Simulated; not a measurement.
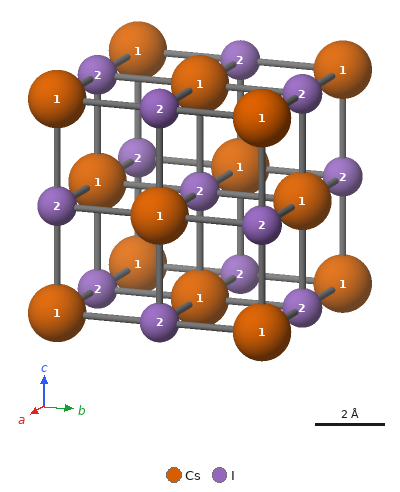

Figure 1. The structure as given in the input (ball-and-stick view of the cell 4 times as large as that of the calculation, set on its symmetry axes, seen slightly off an axis; atoms are numbered from 1 in the order of the input). Near neighbours in the crystal (not all of them lie inside the picture): Cs has 6 I at 3.22 Å; I has 6 Cs at 3.22 Å.

**Run report: CsI, elastic-constant calculation**

- system: CsI (Fm-3m, 2 atoms in the cell)
- method: DFT, PBEsol, plane waves, PAW, no spin polarisation

The structure derives from a Materials Project entry. Figures and captions count atoms from 1; the log counts them from 0 in places.

The input:
```yaml
crystal:
  lattice:
    - [0.0, 3.21905161782, 3.21905161782]
    - [3.21905161782, 0.0, 3.21905161782]
    - [3.21905161782, 3.21905161782, 0.0]
  atoms:
    - { symbol: Cs, position: [0.0, 0.0, 0.0] }
    - { symbol: I, position: [0.5, 0.5, 0.5] }
kpoints:
  mp_grid: { grid: [6, 6, 6] }
scf:
  occupations: { method: fixed }
  algorithm: density_mixing
hamiltonian:
  xc: pbesol
  pseudopotentials: { kind: paw }
elastic:
  mode: relaxed_ion
  stencil: two_point
  amplitude: 0.005
```

Run on 1 thread of Intel Xeon (Sapphire Rapids), 64 GiB of memory available, shared host.

Launched with:
```bash
dft run input.yaml --threads 1 --pin off --max-ram 2048MiB --backend cpu --events-out ev --progress --plain --runs-dir out
```

The program's output:
```
Engine: dft, x86_64-unknown-linux-gnu
Pseudopotentials: kind: paw
Pseudopotential: Cs, paw, valence charge 9, recommended cutoff 420 eV (normal), Cs.paw
Pseudopotential: I, paw, valence charge 17, recommended cutoff 420 eV (normal), I.paw
Functional definition: PBEsol
  exchange = pbesol_x
  correlation = pbesol_c
Crystal: 2 atoms, lattice volume = 66.714 Å³
Basis set: ecut = 420 eV, 1291 PW (Γ), exchange–correlation on 64×64×64 points (8 copies of the dense FFT grid, shifted against one another)
Bands: 17, of which v1, the nominal top of the filled ones, is band 13 counted from 1 (12 counted from 0)
Symmetry: 48 space group operations
Space group: Fm-3m (ITA 225), of the structure as read, at distance tolerance 4.1e-5 Å
k-points: 16 of 216
Non-local potential: Cs, projectors of the file, l = 0: 3, l = 1: 2, l = 2: 2, l = 3: 2
Non-local potential: I, projectors of the file, l = 0: 2, l = 1: 2, l = 2: 2, l = 3: 2
PAW form: soft (Blöchl's): semilocal exchange-correlation on the pseudo side does not see the compensation charge
PAW frozen core: Cs, regenerated for the run's functional, and the local potential with it (the file was generated under x = pbe(κ = 0.804, μ = 0.2195149727645171), c = pbe(β = 0.06672455060314922))
PAW frozen core: I, regenerated for the run's functional, and the local potential with it (the file was generated under x = pbe(κ = 0.804, μ = 0.2195149727645171), c = pbe(β = 0.06672455060314922))
PAW one-centre angular grid: Cs, 194 points (default); XC on 64 Gauss nodes
PAW one-centre angular grid: I, 590 points (default); XC on 64 Gauss nodes
Initial density: superposition of atomic densities (neutral atoms: chi_scale 0, normalization atom), corrected by the library's trained network
Initial wavefunctions: pseudopotential atomic-orbital guess
Functional: x = pbesol(κ = 0.804, μ = 0.12345679012345678), c = pbesol(β = 0.046)
SCF iter   1: F=—  HF=-13019.513704 eV  |F-HF|=—  |Δ(HF+E_count)|=         —  Δρ=2.28e-3  dr2=4.45e-3  ethr=1.77e-3  ⟨swp⟩=5.8  Hψ=1322  notcnv=0  defer=25
preconditioner: auto → none  [insulator: Δε(μ)=2.335 eV  Ē_g=11.416 eV  n_scr=14 (ndim 8)  ℏωp=17.0 eV  f_vac=0.030  ε∞_Penn≈3.2]
SCF iter   2: F=—  HF=-13019.511767 eV  |F-HF|=—  |Δ(HF+E_count)|=   1.94e-3  Δρ=8.62e-4  dr2=2.76e-4  ethr=1.71e-5  ⟨swp⟩=3.0  Hψ=596  notcnv=0  defer=29
SCF iter   3: F=—  HF=-13019.511969 eV  |F-HF|=—  |Δ(HF+E_count)|=   2.02e-4  Δρ=3.28e-4  dr2=3.53e-5  ethr=1.06e-6  ⟨swp⟩=2.6  Hψ=408  notcnv=0  defer=27
SCF iter   4: F=—  HF=-13019.512009 eV  |F-HF|=—  |Δ(HF+E_count)|=   3.99e-5  Δρ=2.64e-5  dr2=4.01e-7  ethr=1.36e-7  ⟨swp⟩=2.7  Hψ=403  notcnv=0  defer=22
SCF iter   5: F=—  HF=-13019.512009 eV  |F-HF|=—  |Δ(HF+E_count)|=   7.02e-7  Δρ=3.89e-6  dr2=5.37e-9  ethr=1.54e-9  ⟨swp⟩=2.6  Hψ=424  notcnv=0  defer=17
SCF iter   6: F=—  HF=-13019.512009 eV  |F-HF|=—  |Δ(HF+E_count)|=   1.37e-8  Δρ=6.29e-7  dr2=1.14e-10  ethr=2.07e-11  ⟨swp⟩=2.1  Hψ=480  notcnv=0  defer=17
SCF iter   7: F=—  HF=-13019.512009 eV  |F-HF|=—  |Δ(HF+E_count)|=  2.00e-11  Δρ=9.15e-8  dr2=4.25e-12  ethr=4.37e-13 (applied; sched 1.00e-12)  ⟨swp⟩=2.0  Hψ=480  notcnv=0  defer=17
SCF iter   8: F=—  HF=-13019.512009 eV  |F-HF|=—  |Δ(HF+E_count)|=  9.09e-12  Δρ=1.47e-8  dr2=1.33e-13  ethr=1.63e-14 (applied; sched 1.00e-12)  ⟨swp⟩=3.0  Hψ=480  notcnv=0  defer=17
SCF iter   9: F=-13019.512009 eV  HF=-13019.512009 eV  |F-HF|=5.46e-12  |Δ(HF+E_count)|=  1.82e-12  Δρ=2.69e-9  dr2=2.91e-15  ethr=1.00e-12  ⟨swp⟩=8.6  Hψ=1491  notcnv=0
SCF 1 converged in 9 iterations: F = -13019.512009 eV  dr2 = 2.91e-15
  greatest PAW one-centre occupation: 0.999 electrons in one spin orbital (limit 2), on the I atom at site 1 (counted from 0), in its partial waves of l = 2
Crystal: 2 atoms, lattice volume = 66.380 Å³
Basis set: ecut = 420 eV, 1275 PW (Γ), exchange–correlation on 64×64×64 points (8 copies of the dense FFT grid, shifted against one another)
Symmetry: 16 space group operations
k-points: 30 of 216
Initial density: handed on by an earlier stage of this run
Initial wavefunctions: those handed on with the density
iter 1 solved again at ethr=6.68e-8 eV; its pass at ethr=3.10e-3 eV (dr2=1.74e-5 eV) is discarded
SCF iter   1: F=—  HF=-13019.469150 eV  |F-HF|=—  |Δ(HF+E_count)|=         —  Δρ=1.80e-4  dr2=3.59e-5  ethr=6.68e-8  ⟨swp⟩=3.0  Hψ=2952  notcnv=0  defer=60
eigensolver tolerance schedule calibrated: the retry pair's looser diagonalisation under-reported the residual by θ = 0.52 (0.11/decade); ethr = c·dr2/N_el runs at the constant in force after the calibration composes with the one it found (an armed cap, an earlier calibration), c = 8.2e-2
preconditioner: auto → none  [insulator: Δε(μ)=2.282 eV  Ē_g=11.431 eV  n_scr=14 (ndim 8)  ℏωp=17.1 eV  f_vac=0.023  ε∞_Penn≈3.2]
SCF iter   2: F=—  HF=-13019.469136 eV  |F-HF|=—  |Δ(HF+E_count)|=   1.37e-5  Δρ=6.17e-5  dr2=2.81e-6  ethr=6.68e-8  ⟨swp⟩=2.1  Hψ=747  notcnv=0  defer=50
SCF iter   3: F=—  HF=-13019.469134 eV  |F-HF|=—  |Δ(HF+E_count)|=   2.11e-6  Δρ=1.98e-5  dr2=1.75e-7  ethr=8.82e-9  ⟨swp⟩=2.6  Hψ=827  notcnv=0  defer=49
SCF iter   4: F=—  HF=-13019.469134 eV  |F-HF|=—  |Δ(HF+E_count)|=   3.41e-8  Δρ=6.48e-6  dr2=1.69e-8  ethr=5.48e-10  ⟨swp⟩=2.1  Hψ=746  notcnv=0  defer=48
SCF iter   5: F=—  HF=-13019.469134 eV  |F-HF|=—  |Δ(HF+E_count)|=   1.09e-8  Δρ=4.62e-7  dr2=8.83e-11  ethr=5.30e-11  ⟨swp⟩=2.0  Hψ=731  notcnv=0  defer=48
SCF iter   6: F=—  HF=-13019.469134 eV  |F-HF|=—  |Δ(HF+E_count)|=  9.64e-11  Δρ=8.70e-8  dr2=3.85e-12  ethr=2.77e-13 (applied; sched 1.00e-12)  ⟨swp⟩=2.0  Hψ=740  notcnv=0  defer=48
SCF iter   7: F=-13019.469134 eV  HF=-13019.469134 eV  |F-HF|=3.64e-12  |Δ(HF+E_count)|=  3.64e-12  Δρ=1.06e-8  dr2=5.00e-14  ethr=1.00e-12  ⟨swp⟩=3.7  Hψ=2058  notcnv=0
SCF 2 converged in 7 iterations: F = -13019.469134 eV  dr2 = 5.00e-14
Crystal: 2 atoms, lattice volume = 67.047 Å³
Basis set: ecut = 420 eV, 1331 PW (Γ), exchange–correlation on 64×64×64 points (8 copies of the dense FFT grid, shifted against one another)
iter 1 solved again at ethr=3.00e-9 eV; its pass at ethr=3.10e-3 eV (dr2=7.79e-7 eV) is discarded
SCF iter   1: F=—  HF=-13019.552081 eV  |F-HF|=—  |Δ(HF+E_count)|=         —  Δρ=2.26e-4  dr2=7.77e-7  ethr=3.00e-9  ⟨swp⟩=2.0  Hψ=2474  notcnv=0  defer=43
preconditioner: auto → none  [insulator: Δε(μ)=2.377 eV  Ē_g=11.416 eV  n_scr=14 (ndim 8)  ℏωp=17.0 eV  f_vac=0.027  ε∞_Penn≈3.2]
SCF iter   2: F=—  HF=-13019.552362 eV  |F-HF|=—  |Δ(HF+E_count)|=   2.81e-4  Δρ=1.13e-4  dr2=1.84e-7  ethr=2.99e-9  ⟨swp⟩=2.0  Hψ=687  notcnv=0  defer=44
SCF iter   3: F=—  HF=-13019.552449 eV  |F-HF|=—  |Δ(HF+E_count)|=   8.79e-5  Δρ=1.24e-5  dr2=1.74e-8  ethr=7.09e-10  ⟨swp⟩=2.0  Hψ=715  notcnv=0  defer=46
SCF iter   4: F=—  HF=-13019.552450 eV  |F-HF|=—  |Δ(HF+E_count)|=   9.75e-7  Δρ=8.43e-7  dr2=6.34e-11  ethr=6.70e-11  ⟨swp⟩=2.5  Hψ=835  notcnv=0  defer=46
SCF iter   5: F=—  HF=-13019.552450 eV  |F-HF|=—  |Δ(HF+E_count)|=   4.33e-9  Δρ=9.01e-8  dr2=3.60e-12  ethr=2.44e-13 (applied; sched 1.00e-12)  ⟨swp⟩=2.3  Hψ=809  notcnv=0  defer=46
SCF iter   6: F=—  HF=-13019.552450 eV  |F-HF|=—  |Δ(HF+E_count)|=  1.09e-11  Δρ=1.93e-8  dr2=4.31e-13  ethr=1.38e-14 (applied; sched 1.00e-12)  ⟨swp⟩=2.1  Hψ=736  notcnv=0  defer=46
SCF iter   7: F=-13019.552450 eV  HF=-13019.552450 eV  |F-HF|=3.64e-12  |Δ(HF+E_count)|=  3.64e-12  Δρ=4.42e-9  dr2=2.92e-14  ethr=1.00e-12  ⟨swp⟩=4.9  Hψ=1791  notcnv=0
SCF 3 converged in 7 iterations: F = -13019.552450 eV  dr2 = 2.92e-14
Crystal: 2 atoms, lattice volume = 66.713 Å³
Basis set: ecut = 420 eV, 1311 PW (Γ), exchange–correlation on 64×64×64 points (8 copies of the dense FFT grid, shifted against one another)
Symmetry: 8 space group operations
k-points: 46 of 216
iter 1 solved again at ethr=6.41e-8 eV; its pass at ethr=3.10e-3 eV (dr2=1.67e-5 eV) is discarded
SCF iter   1: F=—  HF=-13019.511966 eV  |F-HF|=—  |Δ(HF+E_count)|=         —  Δρ=1.69e-4  dr2=1.12e-5  ethr=6.41e-8  ⟨swp⟩=3.0  Hψ=4423  notcnv=0  defer=90
preconditioner: auto → none  [insulator: Δε(μ)=2.356 eV  Ē_g=11.424 eV  n_scr=14 (ndim 8)  ℏωp=17.0 eV  f_vac=0.025  ε∞_Penn≈3.2]
SCF iter   2: F=—  HF=-13019.512028 eV  |F-HF|=—  |Δ(HF+E_count)|=   6.21e-5  Δρ=7.27e-5  dr2=1.16e-6  ethr=4.29e-8  ⟨swp⟩=2.4  Hψ=1084  notcnv=0  defer=73
SCF iter   3: F=—  HF=-13019.512048 eV  |F-HF|=—  |Δ(HF+E_count)|=   2.04e-5  Δρ=1.48e-5  dr2=2.98e-8  ethr=4.48e-9  ⟨swp⟩=2.1  Hψ=1110  notcnv=0  defer=72
SCF iter   4: F=—  HF=-13019.512049 eV  |F-HF|=—  |Δ(HF+E_count)|=   1.05e-6  Δρ=8.60e-7  dr2=9.64e-10  ethr=1.15e-10  ⟨swp⟩=2.0  Hψ=1097  notcnv=0  defer=72
SCF iter   5: F=—  HF=-13019.512049 eV  |F-HF|=—  |Δ(HF+E_count)|=  5.11e-10  Δρ=3.08e-7  dr2=2.23e-11  ethr=3.71e-12  ⟨swp⟩=3.0  Hψ=1492  notcnv=0  defer=72
SCF iter   6: F=—  HF=-13019.512049 eV  |F-HF|=—  |Δ(HF+E_count)|=  2.22e-10  Δρ=6.15e-8  dr2=9.05e-13  ethr=8.59e-14 (applied; sched 1.00e-12)  ⟨swp⟩=2.0  Hψ=1113  notcnv=0  defer=72
SCF iter   7: F=-13019.512049 eV  HF=-13019.512049 eV  |F-HF|=1.82e-12  |Δ(HF+E_count)|=  1.64e-11  Δρ=6.16e-9  dr2=1.29e-14  ethr=1.00e-12  ⟨swp⟩=5.0  Hψ=2840  notcnv=0
SCF 4 converged in 7 iterations: F = -13019.512049 eV  dr2 = 1.29e-14
iter 1 solved again at ethr=6.80e-10 eV; its pass at ethr=3.10e-3 eV (dr2=1.77e-7 eV) is discarded
SCF iter   1: F=—  HF=-13019.511957 eV  |F-HF|=—  |Δ(HF+E_count)|=         —  Δρ=1.13e-4  dr2=1.77e-7  ethr=6.80e-10  ⟨swp⟩=2.1  Hψ=3844  notcnv=0  defer=66
SCF iter   2: F=—  HF=-13019.512027 eV  |F-HF|=—  |Δ(HF+E_count)|=   6.92e-5  Δρ=5.63e-5  dr2=4.46e-8  ethr=6.80e-10  ⟨swp⟩=2.0  Hψ=985  notcnv=0  defer=66
SCF iter   3: F=—  HF=-13019.512049 eV  |F-HF|=—  |Δ(HF+E_count)|=   2.26e-5  Δρ=2.06e-6  dr2=2.91e-9  ethr=1.71e-10  ⟨swp⟩=2.0  Hψ=997  notcnv=0  defer=66
SCF iter   4: F=—  HF=-13019.512049 eV  |F-HF|=—  |Δ(HF+E_count)|=   1.57e-8  Δρ=1.39e-7  dr2=1.16e-11  ethr=1.12e-11  ⟨swp⟩=2.4  Hψ=1223  notcnv=0  defer=66
SCF iter   5: F=—  HF=-13019.512049 eV  |F-HF|=—  |Δ(HF+E_count)|=  1.46e-11  Δρ=3.71e-8  dr2=4.19e-13  ethr=4.46e-14 (applied; sched 1.00e-12)  ⟨swp⟩=2.2  Hψ=1306  notcnv=0  defer=66
SCF iter   6: F=-13019.512049 eV  HF=-13019.512049 eV  |F-HF|=0.00e0  |Δ(HF+E_count)|=    0.00e0  Δρ=8.00e-9  dr2=7.04e-14  ethr=1.00e-12  ⟨swp⟩=5.0  Hψ=2784  notcnv=0
SCF 5 converged in 6 iterations: F = -13019.512049 eV  dr2 = 7.04e-14
SCF converged after 9 iterations
Free energy (F): -13019.512009 eV
Harris-Foulkes:  -13019.512009 eV  (|F-HF|=5.46e-12)
Internal energy: -13019.512009 eV  (E = F + TS)
E sigma→0 (E₀):  -13019.512009 eV
Fermi energy:    7.994253 eV
--- Per-component energies (eV) ---
  E_band       = -339.132150
  E_kinetic    = 343.352492
  E_local      = -2097.138917  (includes V_loc(G=0)·N_el)
  E_nonlocal   = -56.278503
  E_hartree    = 1086.270056
  E_xc         = -305.433282
  E_vxc        = -261.934794  (∫ρ·V_xc dr)
  E_paw        = -9720.821858  (= ΣΔE_a)
  E_vpaw       = -439.672552  (= ΣTr[D̂ρ^β])
  E_aug_tail   = 0.000012  (compensation charges beyond the density's cutoff)
  E_ewald      = -2270.018313
  E_core_change = 0.556302  (= ΣΔE_core)
  E_smearing   = -0.000000  (= −TS)
  E_closure    = 0.000000  (closes the sum)
  Σ components = -13019.512009   (vs F -13019.512009, Δ=0.00e0)
--- Forces (eV/Å), atoms counted from 1 ---
  atom   1  Cs    -0.00000000     0.00000000    -0.00000000
  atom   2  I      0.00000000    -0.00000000     0.00000000
  max |Σ_I F_I| component: 4.04e-29 eV/Å
--- Stress (GPa, compression-positive) ---
       19.999145       0.000000       0.000000
        0.000000      19.999145       0.000000
       -0.000000      -0.000000      19.999145
  P = ⅓ Tr σ = 19.9991 GPa (199.991 kbar)
--- Band table (eV; the first three rows and the last of 16) ---
  k-point 0: bands = ["-35.4777", "-35.4777", "-35.4677", "-35.4677", "-35.4677", "-12.0006", "-3.4665", "1.1702", "1.1702", "1.1702", "7.5334", "7.5334", "7.5334", "12.3778", "12.3778", "12.3778", "12.8516"]
  k-point 1: bands = ["-35.4777", "-35.4777", "-35.4677", "-35.4676", "-35.4676", "-11.9584", "-3.6504", "1.1832", "1.1832", "1.3480", "6.8770", "7.1134", "7.1134", "12.3548", "12.8201", "12.8201", "13.8908"]
  k-point 2: bands = ["-35.4777", "-35.4777", "-35.4676", "-35.4676", "-35.4676", "-11.8711", "-3.9935", "1.2140", "1.2140", "1.6978", "5.8688", "6.4446", "6.4446", "12.9008", "14.0704", "14.0704", "15.4550"]
  k-point 15: bands = ["-35.4778", "-35.4776", "-35.4677", "-35.4675", "-35.4674", "-11.7832", "-3.7420", "0.0584", "0.4310", "1.2682", "6.5529", "7.7449", "7.8681", "11.5054", "14.2035", "15.4644", "16.3482"]
--- Elastic constants: 2 strain directions × 2 members + reference (group order 48) ---
  dense FFT box of the reference and of every strained cell: 32×32×32
  strains applied: 11, 23; error gains: componentwise 1.00 (the most a stress slope's error grows in a printed constant), spectral 1.73 (1 for all six strains in a standard setting)
  C = ∂σ_k/∂η_j (tension-positive GPa; Voigt order 11 22 33 23 13 12):
       233.586     18.605     18.605     -0.000      0.000      0.000
        18.605    233.586     18.605      0.000     -0.000      0.000
        18.605     18.605    233.586      0.000      0.000     -0.000
         0.000      0.000      0.000    -17.999     -0.000      0.000
        -0.000     -0.000      0.000      0.000    -17.999      0.000
        -0.000      0.000     -0.000      0.000     -0.000    -17.999
  reference stress σ⁰ (GPa):    -19.999    -19.999    -19.999      0.000      0.000     -0.000
  C* (energy form; C + prestress term) asymmetry max|C*_kj − C*_jk| = 3.553e-15 GPa — a small one proves nothing (zero by symmetry where the batch's group is 432, −43m or m−3m); a large one is finite-difference/SCF noise where every solve meets its electron count
  moduli (Voigt/Reuss/Hill, GPa): K = 90.27/90.27/90.27   G = 32.20/-33.77/-0.79   E = -2.36   ν = 0.504
  mechanically stable: NO (min eigenvalue of sym C = -18.00 GPa)
  strain η (Voigt 11):  stress-route row diagonal C_11 = 233.59 GPa, energy-path curvature d²(F+E_count+ΔE)/dδ²/Ω₀ = 233.58 GPa
         δ    σ_11 (GPa)             F (eV)   n_scf  n_hpsi   n_pw
    -5.000e-3     -21.1963      -13019.4691342       7    9349   1313   relax 0 steps, max|allowed force component| 3.06e-30 eV/Å
     5.000e-3     -18.8605      -13019.5524504       7    8593   1331   relax 0 steps, max|allowed force component| 1.24e-29 eV/Å
  strain η (Voigt 23):  stress-route row diagonal C_44 = -18.00 GPa, energy-path curvature d²(F+E_count+ΔE)/dδ²/Ω₀ = -7.96 GPa
         δ    σ_23 (GPa)             F (eV)   n_scf  n_hpsi   n_pw
    -5.000e-3       0.0900      -13019.5120492       7   13993   1315   relax 0 steps, max|allowed force component| 1.05e-28 eV/Å
     5.000e-3      -0.0900      -13019.5120492       6   11969   1315   relax 0 steps, max|allowed force component| 1.02e-28 eV/Å
```

File elastic.tsv:
```
# convention: tension-positive GPa; Voigt order 11 22 33 23 13 12; engineering shear strains; stresses and constants hold the Pulay correction, whose part of sigma0, of c and of each member's stress the lines and columns named pulay_correction_..._gpa give (of
# sigma0_gpa = -1.9999144802e1 -1.9999144802e1 -1.9999144802e1 0.0000000000e0 0.0000000000e0 -9.2644447322e-17
# pulay_correction_sigma0_gpa = -1.3400595539e-2 -1.3400595539e-2 -1.3400595539e-2 1.0602315596e-21 -1.2369368196e-21 -1.2369368196e-21
# c_energy_asymmetry_gpa = 3.5527136788e-15
# group_order = 48
# error_gain_componentwise = 1.0000000000e0	error_gain_spectral = 1.7320508076e0
# k_voigt_gpa = 9.0265391094e1	k_reuss_gpa = 9.0265391094e1	k_hill_gpa = 9.0265391094e1
# g_voigt_gpa = 3.2196875100e1	g_reuss_gpa = -3.3768029708e1	g_hill_gpa = -7.8557730402e-1
# youngs_gpa = -2.3635886619e0	poisson = 5.0436414709e-1
# min_eigenvalue_gpa = -1.7999068423e1	stable = false
# k	c_k1_gpa	c_k2_gpa	c_k3_gpa	c_k4_gpa	c_k5_gpa	c_k6_gpa	c_energy_k1_gpa	c_energy_k2_gpa	c_energy_k3_gpa	c_energy_k4_gpa	c_energy_k5_gpa	c_energy_k6_gpa	pulay_correction_c_k1_gpa	pulay_correction_c_k2_gpa	pulay_correction_c_k3_gpa	pulay_correction_c_k4_gpa	pu
```

Results in brief:

```csv
quantity,value
outcome,converged
space group (tolerance 0.01 Å),Fm-3m (225)
electrons treated,26
free energy,−13019.5120 eV
Fermi energy,7.994 eV
gap on the k-point mesh,2.36 eV
pressure,20.00 GPa
largest force (length of the vector),under 0.001 eV/Å
wall time,8.2 s
peak memory,0.43 GiB
```

Remarks:

Settings chosen away from the usual ones: scf.algorithm = "density_mixing". The cell is under a pressure of 20.0 GPa at this level, so it is not at its equilibrium volume.
